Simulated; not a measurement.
## ZrHClOF2: molecular dynamics

The run: molecular dynamics of ZrHClOF2, SMILES [OH][Zr]([F])([F])[Cl]. Method and program: RKS BLYP/def2-SVP.

The geometry comes from this level: PBE0-D4/def2-TZVP.

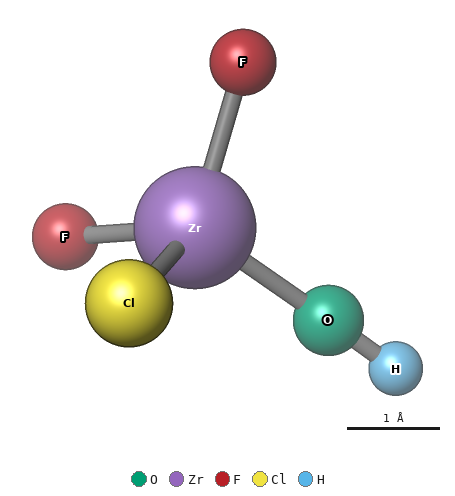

Fig. 1: The starting structure (ball-and-stick view, seen at a tilt). Sticks mark near contacts. Bond lengths as drawn: Cl–Zr 2.35 Å, F–Zr 1.90 Å, H–O 0.95 Å and O–Zr 1.89 Å.

## Input file
```yaml
crystal:
  periodic: [false, false, false]
  atoms:
    - {symbol: O, position_ang: [-0.916188, 0.247961, 1.075910]}
    - {symbol: Zr, position_ang: [0.299063, -0.174870, -0.309883]}
    - {symbol: F, position_ang: [1.948493, -0.722576, 0.449587]}
    - {symbol: F, position_ang: [-0.400750, -1.604343, -1.341513]}
    - {symbol: Cl, position_ang: [0.642179, 1.704155, -1.684986]}
    - {symbol: H, position_ang: [-1.530799, 0.485772, 1.764786]}
basis:
  gaussian: {orbitals: def2-SVP}
hamiltonian: {xc: {name: BLYP}}
md: {timestep: 1 fs, n_steps: 20, ensemble: nvt_langevin, temperature: 500, initial_velocities: maxwell_boltzmann, friction: 0.01, seed: 694}
```

Hardware: 4 threads of Arm Neoverse V1, 23 GiB of memory available, shared host.

Run as:
```bash
dft run in.yaml --threads 4 --pin off --events-out ev --progress --plain --max-ram 10444MiB
```

## Log
```
Functional definition: BLYP
  name "BLYP"
  cite "Becke, Phys. Rev. A 38, 3098 (1988) doi:10.1103/PhysRevA.38.3098"
  cite "Lee, Yang & Parr, Phys. Rev. B 37, 785 (1988) doi:10.1103/PhysRevB.37.785"
  parameter beta = 0.0042
  parameter a = 0.04918
  parameter b = 0.132
  parameter c = 0.2533
  parameter d = 0.349
  exchange = b88_x(beta = beta)
  correlation = lyp_c(a = a, b = b, c = c, d = d)
970 factors; their error is unknown
mean field evaluation 1: about -21286.8751 eV, gradient 8.0e1 eV
mean field evaluation 2: about -21146.2517 eV, gradient 2.7e2 eV
mean field evaluation 4: about -21296.9316 eV, gradient 1.9e1 eV
mean field evaluation 8: about -21297.7117 eV, gradient 2.3e-1 eV
mean field evaluation 16: about -21297.6725 eV, gradient 4.0e-4 eV
mean field -21297.67247989 eV, -782.6750275552 hartree, gradient 5.9e-5 eV, S^2 0.000000; 0 other end points of the search recorded, 0 dependent functions left out
the calculation of the forces begins
reference -21297.67288169 eV, -782.6750423210 hartree; 28, 28 occupied and 68, 68 virtual orbitals, 970 factors
md step     0: t =     0.00 fs  T =   416.7 K  F+E_penalty+E_count = -21297.67247989 eV  E_kin = 0.323150 eV  (27 SCF iters)
these checks for a lower state are left out or cut short: starts, cluster_reference, orbital_swaps, neighbouring_geometries, increment
970 factors; their error is unknown
mean field -21297.58687955 eV, -782.6718818005 hartree, gradient 9.0e-6 eV, S^2 0.000000; 0 other end points of the search recorded, 0 dependent functions left out
[... from here on the field's lines of each further geometry are left out, up to the last ...]
md step     1: t =     1.00 fs  T =   396.9 K  F+E_penalty+E_count = -21297.58687955 eV  E_kin = 0.307817 eV  (30 SCF iters)
md step     2: t =     2.00 fs  T =   404.7 K  F+E_penalty+E_count = -21297.55697631 eV  E_kin = 0.313873 eV  (29 SCF iters)
md step     3: t =     3.00 fs  T =   479.0 K  F+E_penalty+E_count = -21297.60402545 eV  E_kin = 0.371514 eV  (30 SCF iters)
md step     4: t =     4.00 fs  T =   399.7 K  F+E_penalty+E_count = -21297.56614623 eV  E_kin = 0.310030 eV  (30 SCF iters)
md step     5: t =     5.00 fs  T =   264.6 K  F+E_penalty+E_count = -21297.48401162 eV  E_kin = 0.205246 eV  (28 SCF iters)
md step     6: t =     6.00 fs  T =   230.8 K  F+E_penalty+E_count = -21297.45985653 eV  E_kin = 0.179009 eV  (27 SCF iters)
md step     7: t =     7.00 fs  T =   317.6 K  F+E_penalty+E_count = -21297.49810835 eV  E_kin = 0.246335 eV  (28 SCF iters)
md step     8: t =     8.00 fs  T =   289.1 K  F+E_penalty+E_count = -21297.51755629 eV  E_kin = 0.224236 eV  (30 SCF iters)
md step     9: t =     9.00 fs  T =   211.6 K  F+E_penalty+E_count = -21297.45852129 eV  E_kin = 0.164143 eV  (28 SCF iters)
md step    10: t =    10.00 fs  T =   187.9 K  F+E_penalty+E_count = -21297.42630004 eV  E_kin = 0.145733 eV  (28 SCF iters)
md step    11: t =    11.00 fs  T =   284.1 K  F+E_penalty+E_count = -21297.48969605 eV  E_kin = 0.220345 eV  (28 SCF iters)
md step    12: t =    12.00 fs  T =   335.2 K  F+E_penalty+E_count = -21297.52404110 eV  E_kin = 0.259951 eV  (28 SCF iters)
md step    13: t =    13.00 fs  T =   349.8 K  F+E_penalty+E_count = -21297.48649421 eV  E_kin = 0.271307 eV  (28 SCF iters)
md step    14: t =    14.00 fs  T =   342.7 K  F+E_penalty+E_count = -21297.44921134 eV  E_kin = 0.265773 eV  (28 SCF iters)
md step    15: t =    15.00 fs  T =   387.9 K  F+E_penalty+E_count = -21297.47109929 eV  E_kin = 0.300845 eV  (28 SCF iters)
md step    16: t =    16.00 fs  T =   455.2 K  F+E_penalty+E_count = -21297.53990325 eV  E_kin = 0.353048 eV  (28 SCF iters)
md step    17: t =    17.00 fs  T =   500.0 K  F+E_penalty+E_count = -21297.58264599 eV  E_kin = 0.387753 eV  (28 SCF iters)
md step    18: t =    18.00 fs  T =   501.2 K  F+E_penalty+E_count = -21297.53843334 eV  E_kin = 0.388705 eV  (28 SCF iters)
md step    19: t =    19.00 fs  T =   455.5 K  F+E_penalty+E_count = -21297.49911221 eV  E_kin = 0.353274 eV  (28 SCF iters)
the calculation of the forces begins
reference -21297.55446972 eV, -782.6706907612 hartree; 28, 28 occupied and 68, 68 virtual orbitals, 970 factors
970 factors; their error is unknown
mean field evaluation 192: about -21297.5541 eV, gradient 2.0e-2 eV
mean field -21297.55406899 eV, -782.6706760348 hartree, gradient 1.6e-5 eV, S^2 0.000000; 1 other end points of the search recorded, 0 dependent functions left out
the calculation of the forces begins
reference -21297.55446972 eV, -782.6706907612 hartree; 28, 28 occupied and 68, 68 virtual orbitals, 970 factors
md step    20: t =    20.00 fs  T =   528.3 K  F+E_penalty+E_count = -21297.55406899 eV  E_kin = 0.409749 eV  (29 SCF iters)
```

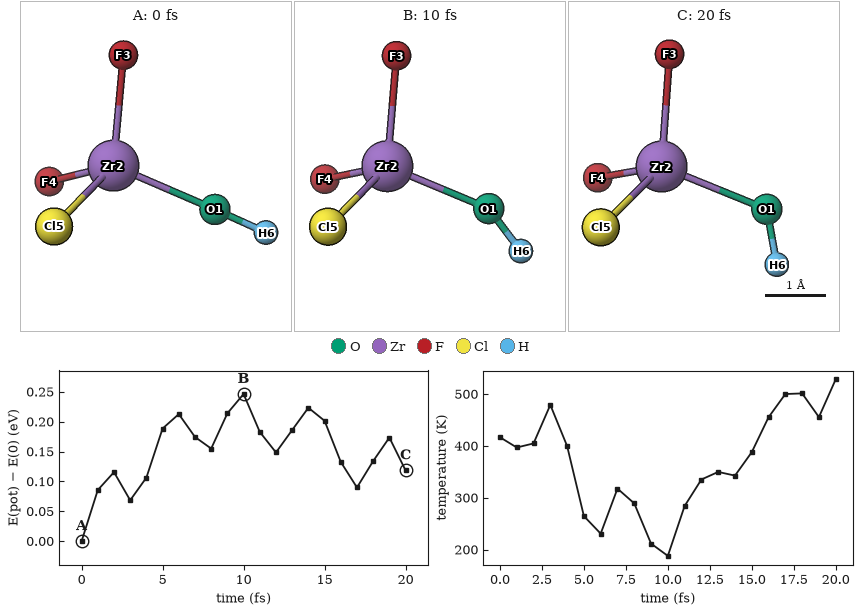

Fig. 2: Frames of the molecular dynamics (ball-and-stick, seen at a tilt) above the curves, on which the letters mark them. The trajectory kept here has 21 frames over 20 fs. The temperature starts at 417 K, ranges from 188 to 528 K and averages 393 K over the second half. The potential energy ends 0.118 eV above its first value. After an unweighted best fit of the last frame on the first, the root-mean-square displacement is 0.26 Å, and H6 has moved furthest (0.48 Å).

```
Total energy: -21297.55446972 eV, -782.6706907612 hartree
Atom 0 at    -0.936012     0.232558     1.156917 Å, force     1.077856    -0.470241    -0.070221 eV/Å
Atom 1 at     0.285166    -0.168716    -0.305606 Å, force     0.744910     0.037862     0.095550 eV/Å
Atom 2 at     1.935981    -0.819782     0.419079 Å, force    -0.016064     0.090152     0.094601 eV/Å
Atom 3 at    -0.394139    -1.629600    -1.320126 Å, force    -0.301971    -0.213669    -0.299706 eV/Å
Atom 4 at     0.683886     1.747837    -1.684740 Å, force    -0.113724    -0.079247     0.045098 eV/Å
Atom 5 at    -1.777722     0.650667     1.018811 Å, force    -1.391007     0.635143     0.134677 eV/Å
Dipole moment:    -0.442059     0.170884     0.113104 e Å
```

## Trajectory as extended XYZ (Å, eV, eV/Å), 21 frames, from step=0 to step=20
```
6
Properties=species:S:1:pos:R:3:forces:R:3 step=0 time_fs=0.0 energy=-21297.67248 temperature=416.7
O    -0.9162    0.2480    1.0759   -0.0367  -0.0055   0.0509
Zr    0.2991   -0.1749   -0.3099    0.1209   0.1737  -0.2440
F     1.9485   -0.7226    0.4496    0.6648  -0.2271   0.3090
F    -0.4007   -1.6043   -1.3415   -0.2819  -0.5824  -0.4128
Cl    0.6422    1.7042   -1.6850    0.0830   0.4370  -0.3240
H    -1.5308    0.4858    1.7648   -0.5500   0.2043   0.6207
6
Properties=species:S:1:pos:R:3:forces:R:3 step=1 time_fs=1.0 energy=-21297.58688 temperature=396.9
O    -0.9118    0.2494    1.0751    1.4497  -0.5675  -1.4172
Zr    0.2984   -0.1757   -0.3105    0.2276   0.3688  -0.2272
F     1.9437   -0.7254    0.4471    0.7662  -0.2633   0.3582
F    -0.3976   -1.5993   -1.3359   -0.3881  -0.7853  -0.5625
Cl    0.6427    1.7044   -1.6828    0.0835   0.4501  -0.3396
H    -1.5367    0.4847    1.7043   -2.1388   0.7973   2.1883
6
Properties=species:S:1:pos:R:3:forces:R:3 step=2 time_fs=2.0 energy=-21297.55698 temperature=404.7
O    -0.9063    0.2504    1.0737    1.5435  -0.5951  -1.2839
Zr    0.2974   -0.1762   -0.3107    0.3943   0.5797  -0.2195
F     1.9394   -0.7289    0.4441    0.8582  -0.2967   0.4052
F    -0.3942   -1.5938   -1.3294   -0.5123  -1.0195  -0.7345
Cl    0.6437    1.7047   -1.6812    0.0827   0.4646  -0.3561
H    -1.5632    0.4933    1.6628   -2.3664   0.8671   2.1888
6
Properties=species:S:1:pos:R:3:forces:R:3 step=3 time_fs=3.0 energy=-21297.60403 temperature=479.0
O    -0.8994    0.2511    1.0715   -0.2443   0.0618   0.4007
Zr    0.2959   -0.1763   -0.3107    0.6264   0.7656  -0.2471
F     1.9361   -0.7326    0.4412    0.9230  -0.3209   0.4417
F    -0.3912   -1.5886   -1.3229   -0.6385  -1.2523  -0.9047
Cl    0.6452    1.7050   -1.6802    0.0803   0.4802  -0.3722
H    -1.6142    0.5123    1.6407   -0.7469   0.2656   0.6817
6
Properties=species:S:1:pos:R:3:forces:R:3 step=4 time_fs=4.0 energy=-21297.56615 temperature=399.7
O    -0.8927    0.2520    1.0706   -2.1635   0.7555   1.8773
Zr    0.2941   -0.1761   -0.3104    0.8571   0.9441  -0.2573
F     1.9334   -0.7362    0.4384    0.9623  -0.3364   0.4661
F    -0.3883   -1.5837   -1.3170   -0.7589  -1.4729  -1.0658
Cl    0.6469    1.7057   -1.6794    0.0764   0.4896  -0.3837
H    -1.6718    0.5346    1.6258    1.0265  -0.3798  -0.6366
6
Properties=species:S:1:pos:R:3:forces:R:3 step=5 time_fs=5.0 energy=-21297.48401 temperature=264.6
O    -0.8879    0.2539    1.0713   -3.1926   1.1233   2.5096
Zr    0.2924   -0.1759   -0.3101    1.0420   1.1244  -0.2311
F     1.9312   -0.7402    0.4354    0.9870  -0.3468   0.4828
F    -0.3857   -1.5791   -1.3121   -0.8673  -1.6713  -1.2107
Cl    0.6486    1.7068   -1.6789    0.0713   0.4867  -0.3860
H    -1.7142    0.5526    1.6050    1.9596  -0.7163  -1.1646
6
Properties=species:S:1:pos:R:3:forces:R:3 step=6 time_fs=6.0 energy=-21297.45986 temperature=230.8
O    -0.8849    0.2564    1.0734   -3.3404   1.1722   2.4846
Zr    0.2910   -0.1758   -0.3100    1.1926   1.2779  -0.1714
F     1.9295   -0.7447    0.4329    0.9853  -0.3474   0.4862
F    -0.3834   -1.5753   -1.3085   -0.9563  -1.8309  -1.3285
Cl    0.6501    1.7081   -1.6786    0.0655   0.4763  -0.3823
H    -1.7335    0.5621    1.5707    2.0532  -0.7480  -1.0886
6
Properties=species:S:1:pos:R:3:forces:R:3 step=7 time_fs=7.0 energy=-21297.49811 temperature=317.6
O    -0.8841    0.2585    1.0769   -2.6346   0.9147   1.9534
Zr    0.2894   -0.1757   -0.3098    1.3353   1.3913  -0.0890
F     1.9285   -0.7497    0.4315    0.9425  -0.3329   0.4704
F    -0.3814   -1.5728   -1.3059   -1.0226  -1.9442  -1.4144
Cl    0.6521    1.7095   -1.6784    0.0566   0.4545  -0.3690
H    -1.7323    0.5627    1.5211    1.3229  -0.4833  -0.5514
6
Properties=species:S:1:pos:R:3:forces:R:3 step=8 time_fs=8.0 energy=-21297.51756 temperature=289.1
O    -0.8853    0.2600    1.0809   -1.0054   0.3305   1.0512
Zr    0.2879   -0.1757   -0.3097    1.4384   1.4531  -0.0197
F     1.9275   -0.7548    0.4306    0.8859  -0.3121   0.4486
F    -0.3800   -1.5721   -1.3043   -1.0572  -1.9940  -1.4554
Cl    0.6541    1.7113   -1.6786    0.0454   0.4220  -0.3467
H    -1.7168    0.5572    1.4651   -0.3073   0.1005   0.3220
6
Properties=species:S:1:pos:R:3:forces:R:3 step=9 time_fs=9.0 energy=-21297.45852 temperature=211.6
O    -0.8876    0.2606    1.0847    1.0437  -0.4014   0.1567
Zr    0.2868   -0.1756   -0.3097    1.4922   1.4723   0.0388
F     1.9267   -0.7592    0.4299    0.8338  -0.2918   0.4287
F    -0.3792   -1.5727   -1.3032   -1.0674  -1.9970  -1.4638
Cl    0.6563    1.7132   -1.6783    0.0350   0.3924  -0.3263
H    -1.7016    0.5516    1.4142   -2.3373   0.8256   1.1658
6
Properties=species:S:1:pos:R:3:forces:R:3 step=10 time_fs=10.0 energy=-21297.42630 temperature=187.9
O    -0.8894    0.2597    1.0887    1.7726  -0.6635  -0.0299
Zr    0.2858   -0.1753   -0.3095    1.5270   1.4577   0.0746
F     1.9265   -0.7634    0.4286    0.7816  -0.2709   0.4096
F    -0.3791   -1.5739   -1.3026   -1.0637  -1.9713  -1.4527
Cl    0.6585    1.7154   -1.6777    0.0250   0.3679  -0.3089
H    -1.7074    0.5531    1.3750   -3.0426   1.0801   1.3073
6
Properties=species:S:1:pos:R:3:forces:R:3 step=11 time_fs=11.0 energy=-21297.48970 temperature=284.1
O    -0.8904    0.2575    1.0925    0.4333  -0.1848   0.5084
Zr    0.2848   -0.1745   -0.3097    1.5569   1.3927   0.0754
F     1.9269   -0.7677    0.4271    0.7172  -0.2447   0.3855
F    -0.3798   -1.5756   -1.3031   -1.0420  -1.9061  -1.4148
Cl    0.6607    1.7181   -1.6771    0.0153   0.3474  -0.2936
H    -1.7399    0.5654    1.3451   -1.6807   0.5955   0.7391
6
Properties=species:S:1:pos:R:3:forces:R:3 step=12 time_fs=12.0 energy=-21297.52404 temperature=335.2
O    -0.8908    0.2543    1.0959   -1.5430   0.5392   1.0839
Zr    0.2842   -0.1736   -0.3102    1.5684   1.2938   0.0414
F     1.9271   -0.7724    0.4257    0.6536  -0.2179   0.3621
F    -0.3813   -1.5781   -1.3044   -1.0041  -1.8070  -1.3534
Cl    0.6633    1.7211   -1.6772    0.0055   0.3255  -0.2766
H    -1.7859    0.5843    1.3168    0.3195  -0.1337   0.1425
6
Properties=species:S:1:pos:R:3:forces:R:3 step=13 time_fs=13.0 energy=-21297.48649 temperature=349.8
O    -0.8914    0.2507    1.0999   -2.9716   1.0874   1.3448
Zr    0.2840   -0.1727   -0.3103    1.5302   1.1664  -0.0226
F     1.9269   -0.7781    0.4243    0.6036  -0.1943   0.3450
F    -0.3832   -1.5819   -1.3058   -0.9449  -1.6641  -1.2608
Cl    0.6659    1.7242   -1.6778   -0.0048   0.2963  -0.2534
H    -1.8287    0.6041    1.2863    1.7875  -0.6918  -0.1530
6
Properties=species:S:1:pos:R:3:forces:R:3 step=14 time_fs=14.0 energy=-21297.44921 temperature=342.7
O    -0.8935    0.2473    1.1057   -3.5424   1.3355   1.2847
Zr    0.2837   -0.1718   -0.3101    1.4601   1.0176  -0.0727
F     1.9267   -0.7840    0.4234    0.5425  -0.1652   0.3224
F    -0.3848   -1.5872   -1.3074   -0.8687  -1.4863  -1.1438
Cl    0.6684    1.7276   -1.6784   -0.0172   0.2574  -0.2226
H    -1.8547    0.6195    1.2497    2.4257  -0.9590  -0.1681
6
Properties=species:S:1:pos:R:3:forces:R:3 step=15 time_fs=15.0 energy=-21297.47110 temperature=387.9
O    -0.8983    0.2442    1.1130   -3.3339   1.2973   1.0081
Zr    0.2836   -0.1710   -0.3097    1.3589   0.8669  -0.0749
F     1.9272   -0.7895    0.4231    0.4610  -0.1283   0.2896
F    -0.3862   -1.5933   -1.3092   -0.7810  -1.2877  -1.0120
Cl    0.6709    1.7313   -1.6794   -0.0323   0.2050  -0.1816
H    -1.8584    0.6282    1.2092    2.3273  -0.9533  -0.0292
6
Properties=species:S:1:pos:R:3:forces:R:3 step=16 time_fs=16.0 energy=-21297.53990 temperature=455.2
O    -0.9055    0.2419    1.1209   -2.3612   0.9558   0.6443
Zr    0.2838   -0.1706   -0.3090    1.2173   0.7115  -0.0601
F     1.9279   -0.7950    0.4229    0.3809  -0.0922   0.2567
F    -0.3884   -1.5997   -1.3118   -0.6805  -1.0660  -0.8633
Cl    0.6734    1.7351   -1.6807   -0.0489   0.1416  -0.1316
H    -1.8395    0.6318    1.1690    1.4924  -0.6507   0.1541
6
Properties=species:S:1:pos:R:3:forces:R:3 step=17 time_fs=17.0 energy=-21297.58265 temperature=500.0
O    -0.9136    0.2400    1.1288   -0.5991   0.2470   0.3287
Zr    0.2842   -0.1703   -0.3082    1.0679   0.5439  -0.0417
F     1.9289   -0.8009    0.4220    0.3021  -0.0560   0.2245
F    -0.3908   -1.6067   -1.3146   -0.5754  -0.8347  -0.7080
Cl    0.6758    1.7387   -1.6819   -0.0655   0.0783  -0.0810
H    -1.8054    0.6298    1.1304   -0.1300   0.0216   0.2775
6
Properties=species:S:1:pos:R:3:forces:R:3 step=18 time_fs=18.0 energy=-21297.53843 temperature=501.2
O    -0.9222    0.2376    1.1378    1.6299  -0.7359   0.1842
Zr    0.2848   -0.1700   -0.3074    0.9322   0.3700   0.0043
F     1.9307   -0.8073    0.4208    0.2081  -0.0125   0.1854
F    -0.3923   -1.6142   -1.3170   -0.4746  -0.6111  -0.5594
Cl    0.6781    1.7419   -1.6826   -0.0817   0.0208  -0.0348
H    -1.7702    0.6259    1.0945   -2.2138   0.9686   0.2203
6
Properties=species:S:1:pos:R:3:forces:R:3 step=19 time_fs=19.0 energy=-21297.49911 temperature=455.5
O    -0.9301    0.2351    1.1472    2.5326  -1.1731   0.1693
Zr    0.2851   -0.1695   -0.3065    0.8314   0.2023   0.0607
F     1.9333   -0.8136    0.4197    0.0957   0.0387   0.1392
F    -0.3930   -1.6219   -1.3186   -0.3853  -0.4077  -0.4261
Cl    0.6808    1.7449   -1.6835   -0.0981  -0.0321   0.0075
H    -1.7574    0.6313    1.0581   -2.9763   1.3718   0.0493
6
Properties=species:S:1:pos:R:3:forces:R:3 step=20 time_fs=20.0 energy=-21297.55407 temperature=528.3
O    -0.9360    0.2326    1.1569    1.0779  -0.4702  -0.0702
Zr    0.2852   -0.1687   -0.3056    0.7449   0.0379   0.0955
F     1.9360   -0.8198    0.4191   -0.0161   0.0902   0.0946
F    -0.3941   -1.6296   -1.3201   -0.3020  -0.2137  -0.2997
Cl    0.6839    1.7478   -1.6847   -0.1137  -0.0792   0.0451
H    -1.7777    0.6507    1.0188   -1.3910   0.6351   0.1347
```

## Results in brief

| quantity | value |
| --- | --- |
| outcome | finished |
| mean temperature over the second half | 393 K |
| trajectory | 20 steps, 20 fs |
| ensemble | nvt_langevin |
| temperature in the input | 500 K |
| time step | 1 fs |
| potential energy (last step) | −21297.5545 eV |
| SCF solution under orbital rotations (last step) | stable |
| largest force (length of the vector) (last step) | 1.535 eV/Å |
| dipole moment (last step) | 2.34 D |
| wall time | 22 s (CPU time 81 s) |
| peak memory | 0.39 GiB |

So short a trajectory is not equilibrated. The logged temperature at the start can lie below the typed one, since it is counted over all degrees of freedom.
